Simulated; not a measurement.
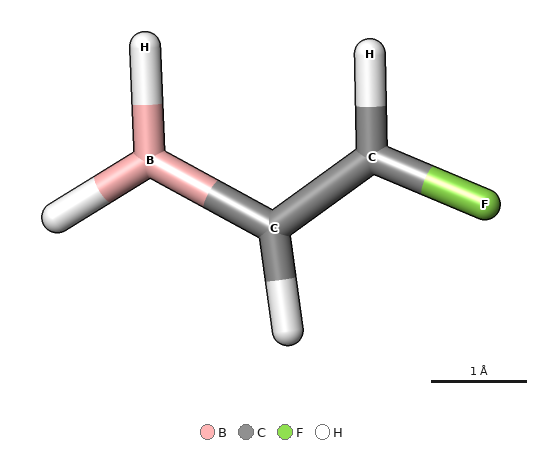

Figure 1. The structure as given in the input (stick view, seen at a tilt).

**C2H4BF: single-point calculation**

The run: single-point calculation of C2H4BF. Method and program: RHF-CCSD(T), frozen core/def2-TZVPP.

The geometry comes from this level: PBE0-D4/def2-TZVP.

Output:
```
Functional definition: HF
  name "HF"
  cite "Fock, Z. Phys. 61, 126 (1930) doi:10.1007/BF01340294"
  parent pbe
  exchange = exact_x
  correlation = 0
1092 factors; integrals over basis functions are off by at most 1.1e-3 eV
mean field evaluation 1: about -5500.4768 eV, gradient 3.1e1 eV
mean field evaluation 2: about -5500.4807 eV, gradient 3.1e1 eV
mean field evaluation 4: about -5502.9700 eV, gradient 3.4e0 eV
mean field evaluation 8: about -5503.0172 eV, gradient 9.1e-4 eV
mean field evaluation 16: about -5503.0136 eV, gradient 2.7e-1 eV
mean field -5503.01723094 eV, -202.2321531580 hartree, gradient 2.4e-6 eV, S^2 0.000000; 0 other end points of the search recorded, 0 dependent functions left out
4 core orbitals not correlated: weight in the atoms' cores, before any rotation towards them, 1.000 or more for the frozen orbitals, at most 0.000 for the correlated occupied ones
reference -5503.01723094 eV, -202.2321531580 hartree; 11, 11 occupied and 165, 165 virtual orbitals, 1092 factors
second order -18.09474207 eV of doubles, -0.00000000 eV of singles
cycle   1  -18.34520233 eV  change   -2.5e-1 eV  update   9.4e-2
cycle   2  -18.78116522 eV  change   -4.4e-1 eV  update   3.0e-2
cycle   3  -18.89290865 eV  change   -1.1e-1 eV  update   1.6e-2
cycle   4  -18.88626195 eV  change    6.6e-3 eV  update   3.8e-3
cycle   5  -18.88353849 eV  change    2.7e-3 eV  update   1.8e-3
cycle   6  -18.88417219 eV  change   -6.3e-4 eV  update   5.4e-4
cycle   7  -18.88418808 eV  change   -1.6e-5 eV  update   2.1e-4
cycle   8  -18.88408776 eV  change    1.0e-4 eV  update   9.0e-5
cycle   9  -18.88407894 eV  change    8.8e-6 eV  update   3.9e-5
cycle  10  -18.88409309 eV  change   -1.4e-5 eV  update   1.6e-5
```

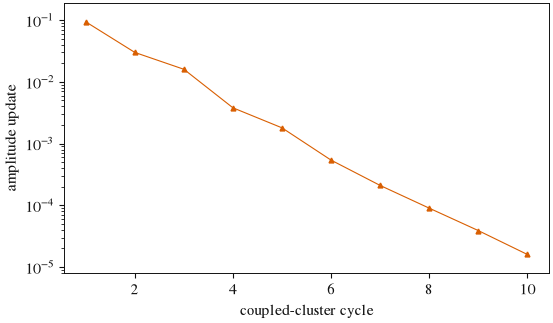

Figure 2. Convergence of the coupled-cluster equations: amplitude update against the coupled-cluster cycle. The residual falls at every step.

```
perturbative correction -0.73375028 eV, -0.0269648256 hartree
Total energy: -5522.63507431 eV, -202.9530956044 hartree
```

The run was set up as follows.

The input:
```yaml
crystal:
  periodic: [false, false, false]
  atoms:
    - {symbol: B, position_ang: [-0.541697, 1.161861, -0.209714]}
    - {symbol: C, position_ang: [0.331609, 0.103263, 0.446715]}
    - {symbol: C, position_ang: [0.303013, -1.126366, -0.068758]}
    - {symbol: F, position_ang: [1.016436, -2.133534, 0.411050]}
    - {symbol: H, position_ang: [-1.214432, 0.855196, -1.152739]}
    - {symbol: H, position_ang: [-0.572475, 2.286993, 0.191802]}
    - {symbol: H, position_ang: [0.975755, 0.278236, 1.303898]}
    - {symbol: H, position_ang: [-0.298207, -1.425649, -0.922255]}
basis:
  gaussian: {orbitals: def2-TZVPP}
correlation: {method: ccsd_t}
```

Launch command:
```bash
dft run in.yaml --threads 2 --pin off --events-out ev --progress --plain --max-ram 4352MiB
```

Key numbers:

```csv
quantity,value
outcome,converged
total energy,−5522.6351 eV
mean-field energy,−5503.0172 eV
CCSD correlation,−18.8841 eV
(T) correction,−0.7338 eV
T1 diagnostic,0.013
SCF solution under orbital rotations,stable
hardware,"2 threads of Arm Neoverse V1, 23 GiB of memory available, shared host"
wall time,41 s (CPU time 81 s)
peak memory,1.9 GiB
```
